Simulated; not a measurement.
# EPR of an O vacancy holding one electron in ZrO₂, from first principles

Density-functional theory (PBE) gave the hyperfine couplings of this centre in ZrO₂ (spin 1/2; the cell carries a charge of +1), and a spin Hamiltonian with them the powder spectrum at 9.5 GHz, with a chosen line width of 0.5 mT. Nothing here is fitted to an experiment.

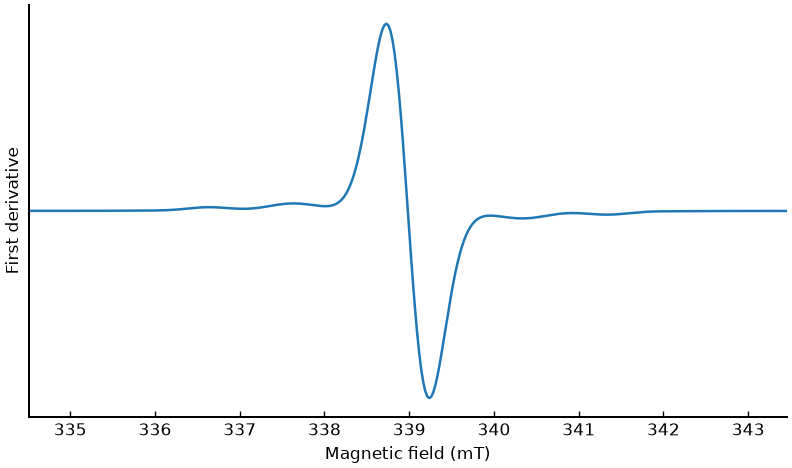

```
nucleus  number  distance (Å)  abundance (%)  A_iso (MHz)  principal values (MHz)
   ⁹¹Zr       4          2.23          11.22        −14.7       −26.3, −8.9, −8.9
    ¹⁷O       6          2.41           0.04        −16.7     −23.6, −13.4, −13.0
```

Without any nuclei the signal would lie at 339.0 mT (g = 2.0023). The g value is the free electron's, not a computed one. The cell has 23 atoms, which puts neighbouring centres 7.2 Å apart. That is far more crowded than in a dilute crystal. Atoms that lie as near to a neighbouring centre as to this one are left out.

Wall times in the study that this comes from, which may hold more runs than are used here (Zr8O15, 23 atoms, charge +1), on shared hosts:

| program | run | level | k-mesh | cutoff | hardware | wall time |
| --- | --- | --- | --- | --- | --- | --- |
| unnamed code | relaxation of atoms and fields at the nuclei | PBE, spin-polarised | 2×2×2 | 420 eV | 2 threads of Arm Neoverse V1 | 28 s |
| unnamed code | SCF and fields at the nuclei | PBE, spin-polarised | 2×2×2 | 420 eV | 2 threads of Arm Neoverse V1 | 12 s |
| unnamed code | SCF and fields at the nuclei | LDA, spin-polarised | 2×2×2 | 420 eV | 2 threads of Arm Neoverse V1 | 8.9 s |
| unnamed code | SCF and fields at the nuclei | r2SCAN, spin-polarised | 2×2×2 | 500 eV | 2 threads of Arm Neoverse V1 | 26 s |
